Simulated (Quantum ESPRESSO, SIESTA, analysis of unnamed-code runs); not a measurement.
# Levels of V_Ca in CaF2 (Fm-3m), rung by rung (SIESTA), part 2 of 3

We place the charge-transition levels of V_Ca in CaF2 (Fm-3m) with atom-centred orbitals, then repeat the energies at other levels of method to see what holds. Model: a cell of 81 host atoms with 1 Ca taken out.

SIESTA 5.4.2; SIESTA numerical-orbital DFT, PBEsol, DZP basis, PseudoDojo 0.4.1 potentials converted to PSML; charged supercells in a uniform background, point-charge correction with alignment at far sites.

So far. Step 2 (Band edges): The gap at this level is 6.52 eV.

## Step 3: Relaxing each charge state

Level of this step: SIESTA numerical-orbital DFT, PBEsol, DZP basis, PseudoDojo 0.4.1 potentials converted to PSML; relaxation of all atoms of a defect supercell (SIESTA).

Each state starts from the atoms near the defect displaced at random, so that no symmetry of the ideal site is imposed. An odd electron count needs spin polarisation, and the total moment is held fixed to keep the state apart from its neighbours in spin. Basis functions without a nucleus stand at the vacant site, for electrons that may collect there. Charge 0 is shown in full.

Contents of defect.fdf:

```
SystemName                      Ca13F27
SystemLabel                     defect
NumberOfSpecies                 3
NumberOfAtoms                   81
%block ChemicalSpeciesLabel
  1   20 Ca
  2    9 F
  3  -20 Ca_ghost
%endblock ChemicalSpeciesLabel
LatticeConstant                 1.0 Ang
%block LatticeVectors
     0.000474000     8.266131000     8.266131000
     8.266131000     0.000474000     8.266131000
     8.266131000     8.266131000     0.000474000
%endblock LatticeVectors
AtomicCoordinatesFormat         Fractional
%block AtomicCoordinatesAndAtomicSpecies
     0.000000000     0.000000000     0.000000000  1
     0.250000423     0.250000423     0.250000423  2
     0.083332910     0.083332910     0.083332910  2
     0.000000000     0.000000000     0.333333333  1
     0.250000423     0.250000423     0.583333757  2
     0.083332910     0.083332910     0.416666243  2
     0.001250571    -0.003510643     0.664622968  1
     0.250000423     0.250000423     0.916667090  2
     0.083332910     0.083332910     0.749999577  2
     0.000000000     0.333333333     0.000000000  1
     0.250000423     0.583333757     0.250000423  2
     0.083332910     0.416666243     0.083332910  2
     0.002492878     0.335710085     0.333434876  1
     0.250000423     0.583333757     0.583333757  2
     0.083332910     0.416666243     0.416666243  2
    -0.000574210     0.328980273     0.667522467  1
     0.250000423     0.583333757     0.916667090  2
     0.083332910     0.416666243     0.749999577  2
     0.000000000     0.666666667     0.000000000  1
     0.250000423     0.916667090     0.250000423  2
     0.083332910     0.749999577     0.083332910  2
     0.000000000     0.666666667     0.333333333  1
     0.250000423     0.916667090     0.583333757  2
     0.083332910     0.749999577     0.416666243  2
     0.000000000     0.666666667     0.666666667  1
     0.250000423     0.916667090     0.916667090  2
     0.083332910     0.749999577     0.749999577  2
     0.333333333     0.000000000     0.000000000  1
     0.583333757     0.250000423     0.250000423  2
     0.416666243     0.083332910     0.083332910  2
     0.333333333     0.000000000     0.333333333  1
     0.582604589     0.247226450     0.588419149  2
     0.416666243     0.083332910     0.416666243  2
     0.333333333     0.000000000     0.666666667  1
     0.581591424     0.248911652     0.921848405  2
     0.416666243     0.083332910     0.749999577  2
     0.333579939     0.328352294     0.001861732  1
     0.583333757     0.583333757     0.250000423  2
     0.416666243     0.416666243     0.083332910  2
     0.333333333     0.333333333     0.333333333  1
     0.584291496     0.585736529     0.578171111  2
     0.416666243     0.416666243     0.416666243  2
     0.331916598     0.337213060     0.668307059  1
     0.583333757     0.583333757     0.916667090  2
     0.417089126     0.411603982     0.752427815  2
     0.333333333     0.666666667     0.000000000  1
     0.583333757     0.916667090     0.250000423  2
     0.416666243     0.749999577     0.083332910  2
     0.333333333     0.666666667     0.333333333  1
     0.583333757     0.916667090     0.583333757  2
     0.416666243     0.749999577     0.416666243  2
     0.332473219     0.663029780     0.671416533  1
     0.583333757     0.916667090     0.916667090  2
     0.416666243     0.749999577     0.749999577  2
     0.670009261    -0.004523056    -0.000869776  1
     0.916667090     0.250000423     0.250000423  2
     0.749999577     0.083332910     0.083332910  2
     0.666666667     0.000000000     0.333333333  1
     0.920334708     0.249103587     0.578907236  2
     0.749999577     0.083332910     0.416666243  2
     0.662361816     0.003653007     0.668493082  1
     0.916667090     0.250000423     0.916667090  2
     0.753219716     0.084955948     0.745142809  2
     0.665255362     0.330041121     0.004871673  1
     0.916667090     0.583333757     0.250000423  2
     0.749999577     0.416666243     0.083332910  2
     0.667084710     0.337785003     0.329358579  1
     0.916667090     0.583333757     0.583333757  2
     0.753692756     0.416567521     0.411998276  2
     0.916667090     0.583333757     0.916667090  2
     0.752249557     0.420106749     0.745831253  2
     0.666666667     0.666666667     0.000000000  1
     0.916667090     0.916667090     0.250000423  2
     0.749999577     0.749999577     0.083332910  2
     0.667285814     0.664455584     0.338005536  1
     0.916667090     0.916667090     0.583333757  2
     0.749999577     0.749999577     0.416666243  2
     0.671321338     0.667254436     0.663398145  1
     0.916667090     0.916667090     0.916667090  2
     0.749999577     0.749999577     0.749999577  2
     0.666666667     0.333333333     0.666666667  3
%endblock AtomicCoordinatesAndAtomicSpecies
%block kgrid.MonkhorstPack
    1   0   0  0.25
    0   1   0  0.25
    0   0   1  0.25
%endblock kgrid.MonkhorstPack
XC.Functional                   GGA
XC.Authors                      PBEsol
PAO.BasisSize                   DZP
PAO.EnergyShift                 0.005 Ry
Mesh.Cutoff                     300 Ry
Spin                            polarized
%block DM.InitSpin
    35   0.400
    45   0.400
    59   0.400
    63   0.400
    69   0.400
%endblock DM.InitSpin
Spin.Fix                        true
Spin.Total                      2.0
OccupationFunction              FD
ElectronicTemperature           0.01 eV
MaxSCFIterations                150
SCF.MustConverge                true
SCF.Mixer.Method                Pulay
SCF.Mixer.Weight                0.1
SCF.Mixer.History               10
SCF.DM.Tolerance                3.0e-4
SCF.H.Tolerance                 3.0e-3 eV
WriteForces                     true
Charge.Mulliken                 end
SaveRho                         true
SaveElectrostaticPotential      true
Charge.Hirshfeld                end
Charge.Voronoi                  end
MD.TypeOfRun                    Broyden
MD.Steps                        90
MD.MaxForceTol                  0.04 eV/Ang
MD.MaxDispl                     0.15 Ang
WriteCoorStep                   true
AtomCoorFormatOut               Fractional
%block Geometry.Constraints
  atom [81]
%endblock Geometry.Constraints
```

Started as:

```console
OMP_NUM_THREADS=1 siesta defect.fdf > defect.out
```

Output:

```text
Version         : 5.4.2

                           ***********************
                           *  WELCOME TO SIESTA  *
                           ***********************

[...]
reinit: Reading from file defect.fdf

reinit: -----------------------------------------------------------------------
reinit: System Name: Ca13F27
reinit: -----------------------------------------------------------------------
reinit: System Label: defect
reinit: -----------------------------------------------------------------------

[...]
initatom: Reading input for the pseudopotentials and atomic orbitals ----------
Species number:   1 Atomic number:   20 Label: Ca
Species number:   2 Atomic number:    9 Label: F
Species number:   3 Atomic number:  -20 Label: Ca_ghost (floating PAOs)

[... pseudopotential checks and orbital generation ...]

prinput: Basis input

PAO.BasisType split

%block ChemicalSpeciesLabel
    1   20 Ca                      # Species index, atomic number, species label
    2    9 F                       # Species index, atomic number, species label
    3  -20 Ca_ghost                # Species index, atomic number, species label
%endblock ChemicalSpeciesLabel

%block PAO.Basis                 # Define Basis set
# WARNING: This information might be incomplete!
Ca                    4                    # Species label, number of l-shells
 n=3   0   1                         # n, l, Nzeta
   3.400
   1.000
 n=4   0   2                         # n, l, Nzeta
   9.113      6.702
   1.000      1.000
 n=3   1   1                         # n, l, Nzeta
   3.897
   1.000
 n=4   1   1                         # n, l, Nzeta
   9.113
   1.000
F                     2                    # Species label, number of l-shells
 n=2   0   2                         # n, l, Nzeta
   3.462      2.100
   1.000      1.000
 n=2   1   2 P   1                   # n, l, Nzeta, Polarization, NzetaPol
   4.300      2.583
   1.000      1.000
Ca_ghost              4                    # Species label, number of l-shells
 n=3   0   1                         # n, l, Nzeta
   3.400
   1.000
 n=4   0   2                         # n, l, Nzeta
   9.113      6.702
   1.000      1.000
 n=3   1   1                         # n, l, Nzeta
   3.897
   1.000
 n=4   1   1                         # n, l, Nzeta
   9.113
   1.000
%endblock PAO.Basis

prinput: ----------------------------------------------------------------------

coor:   Atomic-coordinates input format  =     Fractional

[...]
siesta: System type = bulk

initatomlists: Number of atoms, orbitals, and projectors:     81   945  1170

[... echo of the settings ...]

siesta: k-grid: Number of k-points = 1
siesta: k-points from Monkhorst-Pack grid
siesta: k-cutoff (effective) =     5.845 Ang
siesta: k-point supercell and displacements
siesta: k-grid:     1     0     0      0.250
siesta: k-grid:     0     1     0      0.250
siesta: k-grid:     0     0     1      0.250

diag: Algorithm                                     = D&C
diag: Absolute tolerance                            =  0.100E-15
diag: Orthogonalization factor                      =  0.100E-05

superc: Internal auxiliary supercell:     3 x     3 x     3  =      27
superc: Number of atoms, orbitals, and projectors:   2187  25515  31590

siesta: Constraint (1): pos
  [ 81 ]

                     ====================================
                        Begin Broyden opt. move =      0
                     ====================================

[...]
superc: Internal auxiliary supercell:     3 x     3 x     3  =      27
superc: Number of atoms, orbitals, and projectors:   2187  25515  31590

outcell: Unit cell vectors (Ang):
        0.000474    8.266131    8.266131
        8.266131    0.000474    8.266131
        8.266131    8.266131    0.000474

outcell: Cell vector modules (Ang)   :   11.690075   11.690075   11.690075
outcell: Cell angles (23,13,12) (deg):     59.9962     59.9962     59.9962
outcell: Cell volume (Ang**3)        :   1129.5345
[...]
Initializing Density Matrix...

[...]
DM filled with atomic data (user-defined):

InitMesh: MESH = 100 x 100 x 100 = 1000000
InitMesh: Mesh cutoff (required, used) =   300.000   303.343 Ry

[...]
iscf     Eharris(eV)        E_KS(eV)     FreeEng(eV)     dDmax     Ef_up Ef_dn(eV) dHmax(eV)
   scf:    1   -63459.174208   -63525.461235   -63525.464870  0.626011-11.096559-11.188224  8.935353
[...]
scf:    2   -63537.554062   -63536.247643   -63536.249189  0.241891-10.476134-10.829221  9.064773
[...]
scf:    3   -63538.822565   -63542.665397   -63542.668142  0.259383-10.553419-10.590038  7.796636
[...]
scf:    4   -63543.491829   -63550.352277   -63550.355371  0.272108 -9.614085 -9.689838 10.943832
[...]
scf:    5   -63554.649983   -63555.057803   -63555.071736  0.272110 -9.541722 -9.603412  2.922124
[...]
scf:    6   -63555.234454   -63555.150416   -63555.165049  0.010420 -9.541559 -9.603143  2.636169
[...]
scf:    7   -63555.239654   -63555.239071   -63555.254004  0.030679 -9.534985 -9.590453  1.944611
[...]
scf:    8   -63554.051771   -63555.118442   -63555.130916  0.102224 -9.471824 -9.504172  3.472041
[...]
scf:    9   -63554.277228   -63554.826333   -63554.836596  0.050641 -9.436321 -9.404167  4.517539
[...]
scf:   14   -63556.176789   -63556.176788   -63556.195886  0.000089 -9.570577 -9.657967  0.005384
[...]
scf:   15   -63556.176789   -63556.176788   -63556.195887  0.000073 -9.570556 -9.657967  0.001496
     spin moment: {S} , |S| = {        0.0        0.0    2.00000 }     2.00000

SCF Convergence by DM+H criterion
[...]
SCF cycle converged after 15 iterations

[...]
siesta: E_KS(eV) =           -63556.1768

siesta: Atomic forces (eV/Ang):
     1    0.008497    0.025948   -0.000913
     2    0.002845   -0.011259   -0.001938
     3   -0.000326    0.011962   -0.003001
     4   -0.021784   -0.000272   -0.003071
     5   -0.000103    0.001907    0.000419
     6    0.000225   -0.006952    0.002328
     7   -0.003350    0.008016   -0.001843
     8   -0.009629   -0.003834   -0.006447
     9    0.000658    0.006466   -0.004435
    10   -0.001350    0.006148   -0.001324
[...]
77   -0.007539    0.003439    0.005455
    78   -0.000574   -0.007870    0.004376
    79    0.006541    0.009484    0.002741
    80    0.005832    0.002598    0.006098
    81   -0.000930    0.003240    0.000311
   Tot   -0.003480   -0.083540   -0.006084
   Max    0.026532
   Res    0.006894    sqrt( Sum f_i^2 / 3N )
   Max    0.026532    constrained

Stress tensor Voigt[x,y,z,yz,xz,xy] (kbar):       -3.44       -3.32       -3.60       -0.08       -0.10       -0.15
[...]
outcoor: Relaxed atomic coordinates (fractional):
    0.00022066   -0.00025245   -0.00020208   1       1  Ca
    0.25058536    0.24943928    0.25025064   2       2  F
    0.08340555    0.08267838    0.08324472   2       3  F
    0.00023395   -0.00017324    0.33319778   1       4  Ca
    0.25012051    0.24973028    0.58341160   2       5  F
    0.08502946    0.08173003    0.41511815   2       6  F
    0.00036862   -0.00027458    0.66639331   1       7  Ca
    0.24860046    0.24846552    0.91826043   2       8  F
    0.08469725    0.08201411    0.75099043   2       9  F
   -0.00030046    0.33379758   -0.00023333   1      10  Ca
    0.25021187    0.58380518    0.25000088   2      11  F
    0.08348903    0.41641939    0.08321904   2      12  F
    0.00041569    0.33312955    0.33302748   1      13  Ca
    0.24886345    0.58398553    0.58249625   2      14  F
    0.08497189    0.41792968    0.41489192   2      15  F
    0.00012712    0.33347011    0.66627588   1      16  Ca
[...]
0.00022924    0.66612711   -0.00042824   1      19  Ca
[...]
0.00043284    0.66676557    0.33315376   1      22  Ca
[...]
-0.00001631    0.66634253    0.66724169   1      25  Ca
[...]
0.33329693   -0.00039827    0.00017270   1      28  Ca
[...]
0.66663752    0.33322526    0.00012428   1      64  Ca
[...]
0.66667842    0.33366675    0.33336041   1      67  Ca
[...]
0.66729807    0.66648877   -0.00024347   1      72  Ca
[...]
0.75031417    0.74988363    0.08303294   2      74  F
    0.66715279    0.66666332    0.33311828   1      75  Ca
    0.91803007    0.91540181    0.58213056   2      76  F
    0.75143320    0.75144040    0.41516595   2      77  F
    0.66682876    0.66669253    0.66665411   1      78  Ca
    0.91806595    0.91522774    0.91763214   2      79  F
    0.75017369    0.74989237    0.74993136   2      80  F
    0.66666667    0.33333333    0.66666667   3      81  Ca_ghost

[...]
siesta: Final energy (eV):
siesta:  Band Struct. =  -13509.020060
siesta:       Kinetic =   33190.163099
siesta:       Hartree =   17074.227434
[...]
siesta:         Exch. =  -12274.155143
siesta:         Corr. =    -895.723406
[...]
siesta:   Exch.-corr. =  -13169.878549
siesta:  Ion-electron =  -66842.797861
siesta:       Ion-ion =  -33807.890912
[...]
siesta:         Total =  -63556.176788
siesta:      Fermi_up =      -9.570556
siesta:      Fermi_dn =      -9.657967

siesta: Stress tensor (static) (eV/Ang**3):
siesta:    -0.002145   -0.000095   -0.000065
siesta:    -0.000095   -0.002075   -0.000052
siesta:    -0.000065   -0.000052   -0.002247

siesta: Cell volume =       1129.534472 Ang**3

siesta: Pressure (static):
siesta:                Solid            Molecule  Units
siesta:           0.00002348          0.00002104  Ry/Bohr**3
siesta:           0.00215570          0.00193180  eV/Ang**3
siesta:           3.45381957          3.09508355  kBar

[...]
mulliken: Qtot =      320.000

[...]
mulliken: Qtot =      318.000

Mulliken Atomic Populations:
Atom #   charge [q] valence [e]      Sz [e]  Species
     1     1.293186    8.706814   -0.001001  Ca
     2    -0.646223    7.646223    0.001347  F
     3    -0.639776    7.639776    0.013085  F
     4     1.293155    8.706845   -0.000983  Ca
     5    -0.646415    7.646415    0.001547  F
     6    -0.637822    7.637822    0.019591  F
     7     1.304318    8.695682   -0.003725  Ca
     8    -0.637511    7.637511    0.019877  F
     9    -0.636934    7.636934    0.020541  F
    10     1.302505    8.697495   -0.000497  Ca
    11    -0.639903    7.639903    0.013103  F
    12    -0.646684    7.646684    0.001303  F
    13     1.304147    8.695853   -0.003645  Ca
    14    -0.637413    7.637413    0.020188  F
    15    -0.637465    7.637465    0.019961  F
    16     1.304484    8.695516   -0.003411  Ca
[...]
19     1.302220    8.697780   -0.000611  Ca
[...]
22     1.293136    8.706864   -0.001000  Ca
[...]
25     1.302715    8.697285   -0.000482  Ca
[...]
28     1.293312    8.706688   -0.000999  Ca
[...]
64     1.304796    8.695204   -0.003443  Ca
[...]
67     1.305168    8.694832   -0.003403  Ca
[...]
72     1.302749    8.697251   -0.000496  Ca
[...]
74    -0.646482    7.646482    0.001326  F
    75     1.304520    8.695480   -0.003661  Ca
    76    -0.637332    7.637332    0.020128  F
    77    -0.637020    7.637020    0.020307  F
    78     1.304570    8.695430   -0.003396  Ca
    79    -0.636889    7.636889    0.020378  F
    80    -0.646272    7.646272    0.001558  F
    81     9.744309    0.255691   -0.020419  Ca_ghost
 Total    10.000000                2.000000

[...]
Job completed
```

The steps and moves of this run count from the displaced start.

Step by step:

| step | energy less that of the first step (eV) | largest force (eV/Å) |
| --- | --- | --- |
| 0 | 0.0000 | 0.7463 |
| 1 | -0.1295 | 0.6183 |
| 2 | -0.3647 | 0.3771 |
| 3 | -0.4272 | 0.2830 |
| 4 | -0.4823 | 0.1709 |
| 5 | -0.5198 | 0.0686 |
| 6 | -0.5255 | 0.0487 |
| 7 | -0.5325 | 0.0273 |

The atoms that moved most (Å):

| atom | dx | dy | dz | length |
| --- | --- | --- | --- | --- |
| F63 | -0.077 | 0.118 | -0.144 | 0.202 |
| F32 | -0.119 | -0.138 | -0.071 | 0.196 |
| F45 | 0.124 | -0.124 | -0.067 | 0.188 |
| F71 | 0.108 | 0.117 | 0.053 | 0.168 |
| F41 | 0.123 | -0.064 | 0.078 | 0.159 |
| F59 | -0.066 | 0.113 | 0.085 | 0.156 |
| F69 | -0.066 | -0.096 | 0.080 | 0.141 |
| F35 | 0.071 | 0.077 | -0.083 | 0.134 |

Neighbours of the ideal centre at the end:

| atom | distance (Å) |
| --- | --- |
| F32 | 2.561 |
| F71 | 2.561 |
| F41 | 2.562 |
| F45 | 2.564 |
| F63 | 2.566 |
| F35 | 2.569 |
| F69 | 2.570 |
| F59 | 2.573 |

Energies on the run's own zero. States near gap, by row:

| spin | k | band | energy (eV) | filled by count |
| --- | --- | --- | --- | --- |
| up | 0 | 316 | -9.91 | 1 |
| up | 0 | 317 | -9.909 | 1 |
| up | 0 | 318 | -9.873 | 1 |
| up | 0 | 319 | -9.873 | 1 |
| up | 0 | 320 | -9.87 | 1 |
| up | 0 | 321 | -2.895 | 0 |
| up | 0 | 322 | -1.612 | 0 |
| up | 0 | 323 | -0.9332 | 0 |
| up | 0 | 324 | -0.9326 | 0 |
| down | 0 | 314 | -9.815 | 1 |
| down | 0 | 315 | -9.803 | 1 |
| down | 0 | 316 | -9.803 | 1 |
| down | 0 | 317 | -9.666 | 1 |
| down | 0 | 318 | -9.665 | 1 |
| down | 0 | 319 | -9.664 | 0 |
| down | 0 | 320 | -9.572 | 0 |
| down | 0 | 321 | -2.887 | 0 |
| down | 0 | 322 | -1.602 | 0 |

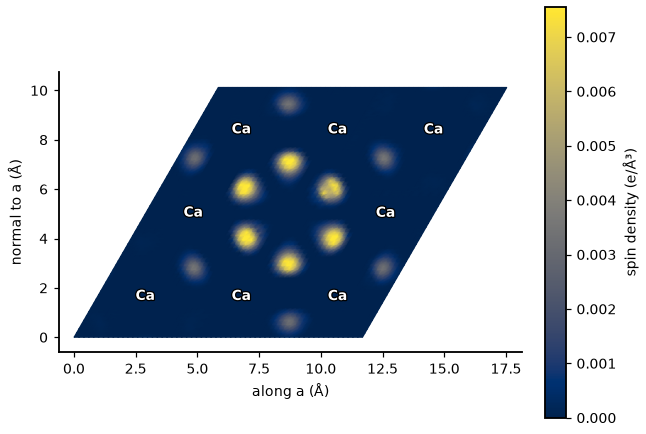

Spin density in the ac plane at fractional y = 0.333, through the centre, with atoms of Ca within 0.45 Å of it.

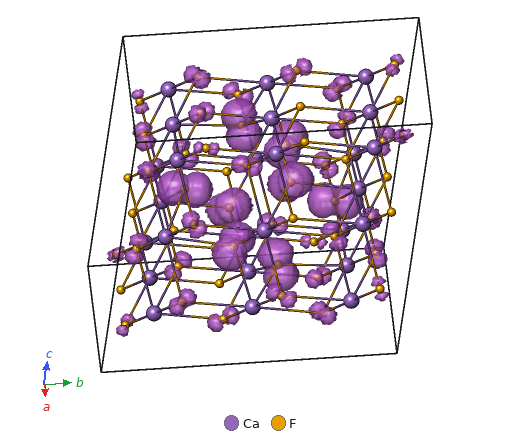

Surface of spin density = 0.019 e/Å³, which holds about 70 % of the integral of its size.

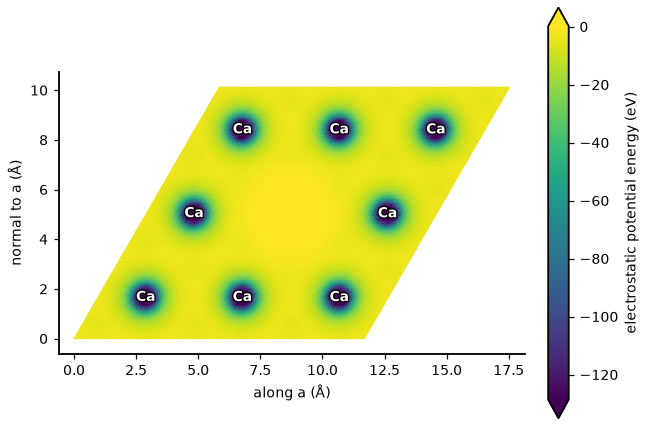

Electrostatic potential energy in the ac plane at fractional y = 0.333, through the centre, with atoms of Ca within 0.45 Å of it. With pseudopotentials it is smooth inside the atoms' cores, unlike the true potential.

The states that were run, at one point at (¼, ¼, ¼), on 1 MPI rank of Arm Neoverse V1, shared host:

| charge | moment (μB) | outcome | structures computed | largest displacement of a host atom from its site (Å) | lowest empty less highest filled level (eV) |
| --- | --- | --- | --- | --- | --- |
| −2 | 0 | converged | 8 | 0.30 | 6.15 |
| 0 | 0 | converged | 8 | 0.20 | 0.06 |
| 0 | 2 | converged | 8 | 0.19 | 0.00 |
| −1 | 1 | converged | 8 | 0.23 | 0.10 |
| +1 | 1 | converged | 7 | 0.16 | -0.02 |
| +1 | 3 | converged | 7 | 0.15 | 0.00 |

At charge 0 (moment 2 μB), +1 (moment 1 μB) and +1 (moment 3 μB) filled and empty levels, counted over both spins and all k-points, touch or overlap: the last carrier shares a level or a band, or the held moment keeps an electron of one spin above an empty level of the other.

Against the host's sites the lattice moves most at charge −2 (0.30 Å); the smallest move among the states is 0.15 Å.

(Continued in part 3 of 3.)

[Logs are printed without paths, hosts, clocks, repeated set-up lines and the standing remarks that a program may print on its own settings, such as how far it seeks lower states.]

[Hosts, paths, dates, database ids (printed as entryN), source tags and the programs' standing remarks are cut or masked in the printed files.]

[For some hosts the program warned that the k-mesh of the response run may be too coarse for force constants and the static dielectric constant; such warnings are not shown here.]

[Charge tables in the logs are Mulliken or Hirshfeld populations, whose sizes and signs can differ; where basis functions stand at a vacancy, SIESTA counts their charge against the missing atom's valence.]

[In relaxation paths of CP2K, step 0 can be the structure after the first move, since the trajectory file begins there, and the last row can be the final structure solved once more.]

[This study's Quantum ESPRESSO runs used version 7.5.]
